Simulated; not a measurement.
Ge₇H₂: geometry relaxation (part 1 of 3)

- system: Ge₇H₂ (slab, 36 atoms in the cell)
- method: DFT LDA, scalar-relativistic, plane waves, PAW, no spin polarisation

The structure derives from an entry of the Crystallography Open Database. The input holds or restrains some coordinates. Forces given for the steps count only the free coordinates.

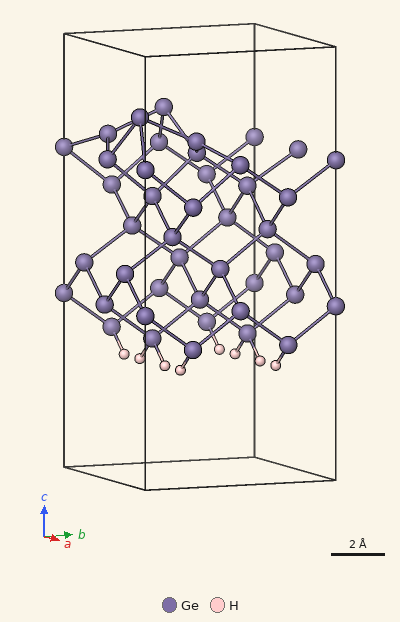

The input geometry (ball-and-stick view of the cell of the calculation, with the vacuum cut short, seen slightly off an axis). An atom can appear more than once, as a periodic image.

Input file:
```yaml
crystal:
  lattice:
    - [7.9504584281, 0.0, 0.0]
    - [0.0, 7.9504584281, 0.0]
    - [0.0, 0.0, 22.1891745247]
  atoms:
    - { symbol: Ge, position: [0.5, 0.25, 0.2211186323] }
    - { symbol: Ge, position: [0.5, 0.75, 0.2211186323] }
    - { symbol: Ge, position: [0.0, 0.25, 0.2211186323] }
    - { symbol: Ge, position: [0.0, 0.75, 0.2211186323] }
    - { symbol: Ge, position: [0.5, 0.5, 0.2844583372] }
    - { symbol: Ge, position: [0.5, 0.0, 0.2844583372] }
    - { symbol: Ge, position: [0.0, 0.5, 0.2844583372] }
    - { symbol: Ge, position: [0.0, 0.0, 0.2844583372] }
    - { symbol: Ge, position: [0.75, 0.5, 0.3477980422] }
    - { symbol: Ge, position: [0.75, 0.0, 0.3477980422] }
    - { symbol: Ge, position: [0.25, 0.5, 0.3477980422] }
    - { symbol: Ge, position: [0.25, 0.0, 0.3477980422] }
    - { symbol: Ge, position: [0.75, 0.7483923753, 0.4130029559] }
    - { symbol: Ge, position: [0.75, 0.2491067332, 0.4077785034] }
    - { symbol: Ge, position: [0.25, 0.7507505583, 0.4131468884] }
    - { symbol: Ge, position: [0.25, 0.2514402289, 0.4077259091] }
    - { symbol: Ge, position: [-0.0002315034, 0.7488009091, 0.4784752087] }
    - { symbol: Ge, position: [5.6392e-05, 0.2511042323, 0.4691014698] }
    - { symbol: Ge, position: [0.5002315034, 0.7488009091, 0.4784752087] }
    - { symbol: Ge, position: [0.499943608, 0.2511042323, 0.4691014698] }
    - { symbol: Ge, position: [-0.0174063615, 0.0081280505, 0.5380594146] }
    - { symbol: Ge, position: [0.0173419127, 0.4913059606, 0.5396529114] }
    - { symbol: Ge, position: [0.5174063615, 0.0081280505, 0.5380594146] }
    - { symbol: Ge, position: [0.4826580873, 0.4913059606, 0.5396529114] }
    - { symbol: Ge, position: [0.25, 0.1243267993, 0.5695641163] }
    - { symbol: Ge, position: [0.25, 0.4171720533, 0.6112786797] }
    - { symbol: Ge, position: [0.75, 0.0787268532, 0.6191378397] }
    - { symbol: Ge, position: [0.75, 0.3747566171, 0.5718500995] }
    - { symbol: H, position: [0.3457176665, 0.25, 0.179674859] }
    - { symbol: H, position: [0.6542823335, 0.25, 0.179674859] }
    - { symbol: H, position: [0.6539597756, 0.75, 0.1794212522] }
    - { symbol: H, position: [0.3460402244, 0.75, 0.1794212522] }
    - { symbol: H, position: [-0.1542823335, 0.25, 0.179674859] }
    - { symbol: H, position: [0.1542823335, 0.25, 0.179674859] }
    - { symbol: H, position: [0.1539597756, 0.75, 0.1794212522] }
    - { symbol: H, position: [-0.1539597756, 0.75, 0.1794212522] }
basis:
  ecutwfc: 420
kpoints:
  mp_grid: { grid: [3, 3, 1] }
hamiltonian:
  xc: lda
scf:
  occupations: { method: gaussian, width: 0.05 }
output:
  forces: true
  eigenvalues: true
  write_density: true
  write_potential: true
  elf: true
  volumetric_format: npy
relax:
  adjacent_minimum: "off"
  f_tol: 0.03
  max_steps: 30
  constraints:
    - { sites: [0, 1, 2, 3, 4, 5, 6, 7, 8, 9, 10, 11, 28, 29, 30, 31, 32, 33, 34, 35] }
    - { sites: [24, 26], fix: z }
efield:
  axis: 3
  dipole_correction: true
  ramp_width: 0.04
```

Run as:
```bash
dft run input.yaml --threads 4 --pin off --max-ram 12288MiB --backend cpu --events-out ev --progress --plain --runs-dir out
```

Log:
```
Engine: dft, aarch64-unknown-linux-gnu
Pseudopotentials: kind: paw
Pseudopotential: Ge, paw, valence charge 14, recommended cutoff 420 eV (normal), Ge.paw
Pseudopotential: H, paw, valence charge 1, recommended cutoff 420 eV (normal), H.paw
Functional definition: SPW92
  exchange = slater_x
  correlation = pw_c
Crystal: 36 atoms, lattice volume = 1402.573 Å³
Basis set: ecut = 420 eV, 27467 PW (Γ)
Bands: 240, of which v1, the nominal top of the filled ones, is band 200 counted from 1 (199 counted from 0)
Symmetry: 2 space group operations
Space group: Pm (ITA 6), of the structure as read, at distance tolerance 1.1e-4 Å
k-points: 4 of 9 (time reversal used)
Non-local potential: Ge, projectors of the file, l = 0: 2, l = 1: 2, l = 2: 3, l = 3: 1
Non-local potential: H, projectors of the file, l = 0: 2, l = 1: 1
PAW form: soft (Blöchl's): semilocal exchange-correlation on the pseudo side does not see the compensation charge
PAW frozen core: Ge, regenerated for the run's functional, and the local potential with it (the file was generated under x = pbe(κ = 0.804, μ = 0.2195149727645171), c = pbe(β = 0.06672455060314922))
PAW one-centre angular grid: Ge, 590 points (default); XC on 64 Gauss nodes
PAW one-centre angular grid: H, 110 points (default); XC on 64 Gauss nodes
Initial density: superposition of atomic densities (neutral atoms: chi_scale 0, normalization atom), corrected by the library's trained network
Initial wavefunctions: pseudopotential atomic-orbital guess
Functional: x = slater, c = lda
SCF iter   1: F=—  HF=-118157.829042 eV  |F-HF|=—  |Δ(HF+E_count)|=         —  Δρ=4.84e-3  dr2=7.88e-1  ethr=1.77e-3  p=-0.147 e·Å  D=-1.89e-2 V/Å  ΔV_dip=0.42 eV  dr2_dipole=1.84e-1  V_vac-E_F(+/−)=5.04/4.62 eV  ⟨swp⟩=6.0  Hψ=3446  notcnv=0  defer=41
efield: sawtooth ramp at fractional position 0.8793 (placed from the atoms, in the widest stretch of the axis that holds none; the zero of the levels goes with the place), width 0.0400; the density the first Hamiltonian is built on has a dipole p = -0.147 e·Å; the dipole correction subtracts the counter field D = -1.89e-2 V/Å, which shifts the + side's vacuum level by +0.42 eV against the − side's; the planar-averaged density in the ramp window peaks in size at 4.3e-5 e/Å³
preconditioner: auto → LDOS  [insulator: Δε(μ)=0.086 eV  Ē_g=21.948 eV  σ=0.050 eV  W_gap=0.59  n_scr=242 (ndim 8)  ℏωp=19.8 eV  f_vac=0.505  D(μ)=7.40/eV (n_scr^D=26)  ε∞_Penn≈1.8  β→1.0]
SCF iter   2: F=—  HF=-118157.799883 eV  |F-HF|=—  |Δ(HF+E_count)|=   2.92e-2  Δρ=3.15e-3  dr2=5.47e-1  ethr=1.97e-4  p=-0.100 e·Å  D=-1.28e-2 V/Å  ΔV_dip=0.29 eV  dr2_dipole=2.88e-2  V_vac-E_F(+/−)=4.68/4.40 eV  ⟨swp⟩=4.0  Hψ=2147  notcnv=0  defer=129
SCF iter   3: F=—  HF=-118157.679548 eV  |F-HF|=—  |Δ(HF+E_count)|=   1.20e-1  Δρ=7.00e-4  dr2=3.71e-2  ethr=1.37e-4  p=-0.047 e·Å  D=-6.04e-3 V/Å  ΔV_dip=0.13 eV  dr2_dipole=2.85e-3  V_vac-E_F(+/−)=4.82/4.68 eV  ⟨swp⟩=3.2  Hψ=1121  notcnv=0  defer=129
SCF iter   4: F=—  HF=-118157.674145 eV  |F-HF|=—  |Δ(HF+E_count)|=   5.40e-3  Δρ=2.61e-4  dr2=4.16e-3  ethr=9.27e-6  p=-0.066 e·Å  D=-8.56e-3 V/Å  ΔV_dip=0.19 eV  dr2_dipole=1.60e-3  V_vac-E_F(+/−)=4.79/4.60 eV  ⟨swp⟩=2.0  Hψ=1126  notcnv=0  defer=129
SCF iter   5: F=—  HF=-118157.673958 eV  |F-HF|=—  |Δ(HF+E_count)|=   1.87e-4  Δρ=1.24e-4  dr2=9.92e-4  ethr=1.04e-6  p=-0.054 e·Å  D=-6.92e-3 V/Å  ΔV_dip=0.15 eV  dr2_dipole=1.40e-7  V_vac-E_F(+/−)=4.78/4.63 eV  ⟨swp⟩=2.0  Hψ=1087  notcnv=0  defer=129
SCF iter   6: F=—  HF=-118157.673860 eV  |F-HF|=—  |Δ(HF+E_count)|=   9.75e-5  Δρ=6.42e-5  dr2=1.84e-4  ethr=2.48e-7  p=-0.058 e·Å  D=-7.47e-3 V/Å  ΔV_dip=0.17 eV  dr2_dipole=4.19e-5  V_vac-E_F(+/−)=4.78/4.62 eV  ⟨swp⟩=2.0  Hψ=1116  notcnv=0  defer=128
SCF iter   7: F=—  HF=-118157.673839 eV  |F-HF|=—  |Δ(HF+E_count)|=   2.16e-5  Δρ=2.55e-5  dr2=3.15e-5  ethr=4.61e-8  p=-0.056 e·Å  D=-7.28e-3 V/Å  ΔV_dip=0.16 eV  dr2_dipole=5.82e-7  V_vac-E_F(+/−)=4.78/4.62 eV  ⟨swp⟩=2.0  Hψ=1227  notcnv=0  defer=128
SCF iter   8: F=-118157.673834 eV  HF=-118157.673837 eV  |F-HF|=3.82e-6  |Δ(HF+E_count)|=   1.31e-6  Δρ=1.22e-5  dr2=6.50e-6  ethr=5.62e-9  p=-0.056 e·Å  D=-7.28e-3 V/Å  ΔV_dip=0.16 eV  dr2_dipole=6.49e-8  V_vac-E_F(+/−)=4.78/4.62 eV  ⟨swp⟩=19.5  Hψ=9520  notcnv=0
SCF 1 converged in 8 iterations: F = -118157.673834 eV  dr2 = 6.50e-6
  greatest PAW one-centre occupation: 0.998 electrons in one spin orbital (limit 2), on the Ge atom at site 24 (counted from 0), in its partial waves of l = 2
relax step   1: F+E_penalty+E_count = -118157.67383366 eV  Δ(F+E_penalty+E_count) = +0.000e0 eV  max|allowed force component| = 4.311e-1 eV/Å  Δτ_max = 0.0000 Å  (8 SCF iters, dr2 threshold 2.25e-5 eV, accepted)
Initial density: handed on by an earlier stage of this run
Initial wavefunctions: those handed on with the density
iter 1 solved again at ethr=1.76e-5 eV; its pass at ethr=3.10e-3 eV (dr2=7.05e-2 eV) is discarded
SCF iter   1: F=—  HF=-118157.755445 eV  |F-HF|=—  |Δ(HF+E_count)|=         —  Δρ=2.15e-3  dr2=7.25e-2  ethr=1.76e-5  p=-0.056 e·Å  D=-7.28e-3 V/Å  ΔV_dip=0.16 eV  dr2_dipole=8.79e-3  V_vac-E_F(+/−)=4.80/4.64 eV  ⟨swp⟩=2.0  Hψ=2740  notcnv=0  defer=125
efield: sawtooth ramp at fractional position 0.8793 (handed on by an earlier solve), width 0.0400; the density the first Hamiltonian is built on has a dipole p = -0.056 e·Å; the dipole correction subtracts the counter field D = -7.28e-3 V/Å, which shifts the + side's vacuum level by +0.16 eV against the − side's; the planar-averaged density in the ramp window peaks in size at 9.0e-6 e/Å³
preconditioner: auto → LDOS  [metal: Δε(μ)=0.056 eV  Ē_g=21.934 eV  σ=0.050 eV  W_gap=0.46  n_scr=242 (ndim 8)  ℏωp=19.8 eV  f_vac=0.502  D(μ)=8.24/eV (n_scr^D=26)  β→1.0]
SCF iter   2: F=—  HF=-118157.746546 eV  |F-HF|=—  |Δ(HF+E_count)|=   8.90e-3  Δρ=7.05e-4  dr2=1.92e-2  ethr=1.76e-5  p=-0.082 e·Å  D=-1.06e-2 V/Å  ΔV_dip=0.24 eV  dr2_dipole=3.18e-3  V_vac-E_F(+/−)=4.85/4.62 eV  ⟨swp⟩=2.0  Hψ=1669  notcnv=0  defer=125
SCF iter   3: F=—  HF=-118157.743113 eV  |F-HF|=—  |Δ(HF+E_count)|=   3.43e-3  Δρ=2.51e-4  dr2=3.56e-3  ethr=4.81e-6  p=-0.065 e·Å  D=-8.37e-3 V/Å  ΔV_dip=0.19 eV  dr2_dipole=3.37e-4  V_vac-E_F(+/−)=4.81/4.63 eV  ⟨swp⟩=2.0  Hψ=1642  notcnv=0  defer=125
SCF iter   4: F=—  HF=-118157.742781 eV  |F-HF|=—  |Δ(HF+E_count)|=   3.32e-4  Δρ=9.10e-5  dr2=3.76e-4  ethr=8.90e-7  p=-0.067 e·Å  D=-8.59e-3 V/Å  ΔV_dip=0.19 eV  dr2_dipole=4.36e-5  V_vac-E_F(+/−)=4.82/4.63 eV  ⟨swp⟩=2.0  Hψ=1233  notcnv=0  defer=125
SCF iter   5: F=—  HF=-118157.742729 eV  |F-HF|=—  |Δ(HF+E_count)|=   5.22e-5  Δρ=4.09e-5  dr2=8.15e-5  ethr=9.39e-8  p=-0.068 e·Å  D=-8.79e-3 V/Å  ΔV_dip=0.19 eV  dr2_dipole=1.96e-8  V_vac-E_F(+/−)=4.82/4.63 eV  ⟨swp⟩=2.0  Hψ=1637  notcnv=0  defer=125
SCF iter   6: F=—  HF=-118157.742722 eV  |F-HF|=—  |Δ(HF+E_count)|=   7.09e-6  Δρ=2.06e-5  dr2=2.19e-5  ethr=2.04e-8  p=-0.068 e·Å  D=-8.73e-3 V/Å  ΔV_dip=0.19 eV  dr2_dipole=2.13e-8  V_vac-E_F(+/−)=4.82/4.63 eV  ⟨swp⟩=2.0  Hψ=1044  notcnv=0  defer=125
SCF iter   7: F=-118157.742714 eV  HF=-118157.742719 eV  |F-HF|=4.77e-6  |Δ(HF+E_count)|=   2.45e-6  Δρ=1.06e-5  dr2=6.16e-6  ethr=2.90e-9  p=-0.068 e·Å  D=-8.73e-3 V/Å  ΔV_dip=0.19 eV  dr2_dipole=1.83e-9  V_vac-E_F(+/−)=4.82/4.63 eV  ⟨swp⟩=18.8  Hψ=8742  notcnv=0
SCF 2 converged in 7 iterations: F = -118157.742714 eV  dr2 = 6.16e-6
relax step   2: F+E_penalty+E_count = -118157.74271428 eV  Δ(F+E_penalty+E_count) = -6.888e-2 eV  max|allowed force component| = 9.188e-2 eV/Å  Δτ_max = 0.1020 Å  (7 SCF iters, dr2 threshold 1.16e-5 eV, accepted)
SCF iter   1: F=—  HF=-118157.747154 eV  |F-HF|=—  |Δ(HF+E_count)|=         —  Δρ=4.07e-4  dr2=2.10e-3  ethr=8.14e-6  p=-0.068 e·Å  D=-8.73e-3 V/Å  ΔV_dip=0.19 eV  dr2_dipole=2.33e-4  V_vac-E_F(+/−)=4.82/4.63 eV  ⟨swp⟩=2.2  Hψ=1420  notcnv=0  defer=125
efield: sawtooth ramp at fractional position 0.8793 (handed on by an earlier solve), width 0.0400; the density the first Hamiltonian is built on has a dipole p = -0.068 e·Å; the dipole correction subtracts the counter field D = -8.73e-3 V/Å, which shifts the + side's vacuum level by +0.19 eV against the − side's; the planar-averaged density in the ramp window peaks in size at 9.0e-6 e/Å³
preconditioner: auto → LDOS  [metal: Δε(μ)=0.058 eV  Ē_g=21.933 eV  σ=0.050 eV  W_gap=0.47  n_scr=242 (ndim 8)  ℏωp=19.8 eV  f_vac=0.503  D(μ)=8.17/eV (n_scr^D=26)  β→1.0]
SCF iter   2: F=—  HF=-118157.746928 eV  |F-HF|=—  |Δ(HF+E_count)|=   2.26e-4  Δρ=1.30e-4  dr2=6.02e-4  ethr=5.24e-7  p=-0.065 e·Å  D=-8.34e-3 V/Å  ΔV_dip=0.18 eV  dr2_dipole=6.11e-5  V_vac-E_F(+/−)=4.82/4.63 eV  ⟨swp⟩=2.0  Hψ=1905  notcnv=0  defer=125
SCF iter   3: F=—  HF=-118157.746828 eV  |F-HF|=—  |Δ(HF+E_count)|=   9.99e-5  Δρ=4.63e-5  dr2=1.15e-4  ethr=1.51e-7  p=-0.067 e·Å  D=-8.68e-3 V/Å  ΔV_dip=0.19 eV  dr2_dipole=1.22e-5  V_vac-E_F(+/−)=4.82/4.63 eV  ⟨swp⟩=2.0  Hψ=1637  notcnv=0  defer=125
SCF iter   4: F=—  HF=-118157.746791 eV  |F-HF|=—  |Δ(HF+E_count)|=   3.65e-5  Δρ=1.58e-5  dr2=1.10e-5  ethr=2.87e-8  p=-0.067 e·Å  D=-8.65e-3 V/Å  ΔV_dip=0.19 eV  dr2_dipole=2.24e-6  V_vac-E_F(+/−)=4.82/4.63 eV  ⟨swp⟩=2.0  Hψ=1096  notcnv=0  defer=125
SCF iter   5: F=—  HF=-118157.747006 eV  |F-HF|=—  |Δ(HF+E_count)|=   2.15e-4  Δρ=6.29e-6  dr2=2.11e-6  ethr=2.75e-9  p=-0.067 e·Å  D=-8.63e-3 V/Å  ΔV_dip=0.19 eV  dr2_dipole=9.38e-8  V_vac-E_F(+/−)=4.82/4.63 eV  ⟨swp⟩=2.0  Hψ=1637  notcnv=0  defer=125
SCF iter   6: F=—  HF=-118157.747006 eV  |F-HF|=—  |Δ(HF+E_count)|=   2.01e-8  Δρ=2.78e-6  dr2=3.82e-7  ethr=5.28e-10  p=-0.067 e·Å  D=-8.65e-3 V/Å  ΔV_dip=0.19 eV  dr2_dipole=7.67e-8  V_vac-E_F(+/−)=4.82/4.63 eV  ⟨swp⟩=2.0  Hψ=1039  notcnv=0  defer=125
SCF iter   7: F=-118157.747006 eV  HF=-118157.747006 eV  |F-HF|=3.32e-8  |Δ(HF+E_count)|=   4.21e-8  Δρ=1.09e-6  dr2=5.24e-8  ethr=2.50e-11  p=-0.067 e·Å  D=-8.64e-3 V/Å  ΔV_dip=0.19 eV  dr2_dipole=4.69e-9  V_vac-E_F(+/−)=4.82/4.63 eV  ⟨swp⟩=15.8  Hψ=6703  notcnv=0
SCF 3 converged in 7 iterations: F = -118157.747006 eV  dr2 = 5.24e-8
relax step   3: F+E_penalty+E_count = -118157.74700634 eV  Δ(F+E_penalty+E_count) = -4.292e-3 eV  max|allowed force component| = 2.378e-2 eV/Å  Δτ_max = 0.0201 Å  (7 SCF iters, accepted)
```

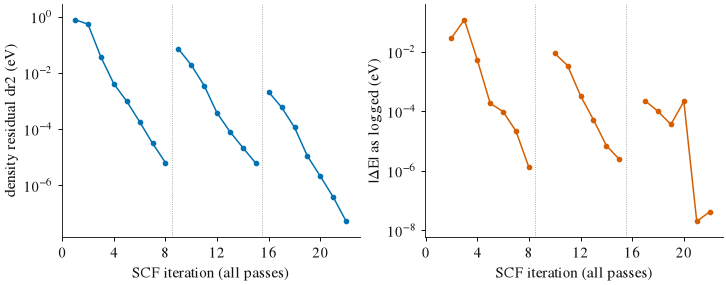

Convergence of the self-consistent field: density residual dr2 and size of the energy change against the SCF iteration. The dotted lines part the SCF passes of the relaxation: geometry steps, rejected trials and re-solves on a re-selected basis. The passes take 8, 7 and 7 iterations.

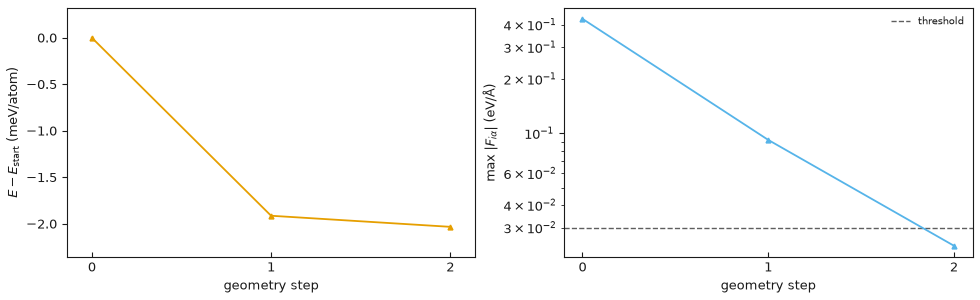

Progress of the restrained relaxation, step by step (the first geometry is step 0 here and step 1 in the log).

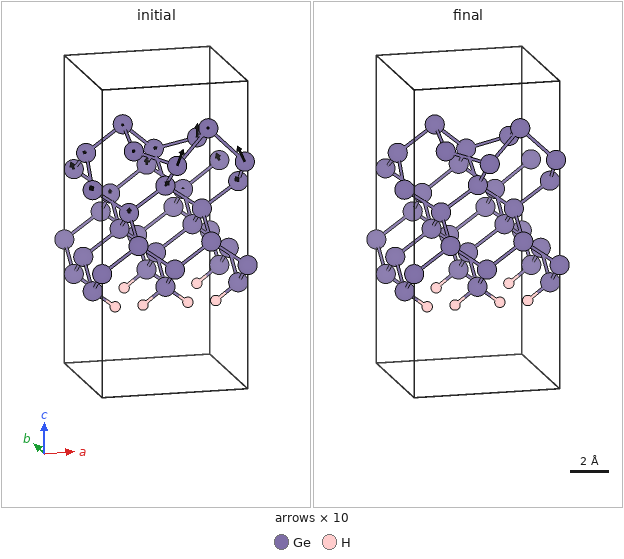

Before (left) and after (right) the restrained relaxation, at one scale (ball-and-stick view of the cell of the calculation, with the vacuum cut short, seen slightly off an axis). The black arrows give the displacements, magnified 10 times. The energy falls by 2.0 meV per atom in 2 geometry steps. The largest force component goes from 0.43 to 0.024 eV/Å. The largest moves, 0.097 Å, are those of Ge21 and Ge23. H stays in place. The cell doesn't change. Among the contacts that change: Ge21–Ge27 2.640 → 2.553 Å, Ge27–Ge28 2.577 → 2.526 Å, Ge11–Ge16 2.382 → 2.406 Å, Ge11–Ge15 2.465 → 2.486 Å. Among the angles that change: Ge21–Ge25–Ge23 122.8° → 125.8°, Ge17–Ge21–Ge18 108.7° → 106.1°, Ge22–Ge28–Ge24 122.3° → 119.7°. (Atoms are counted from 1 in the order of the input.)

Time and hardware: the LDA relaxation behind this (36 atoms in its input) needed 3.5 min of wall time on 4 threads of Arm Neoverse V1, with a peak memory of 5 GiB. The host was shared, so the time is rough. The program was a development build.
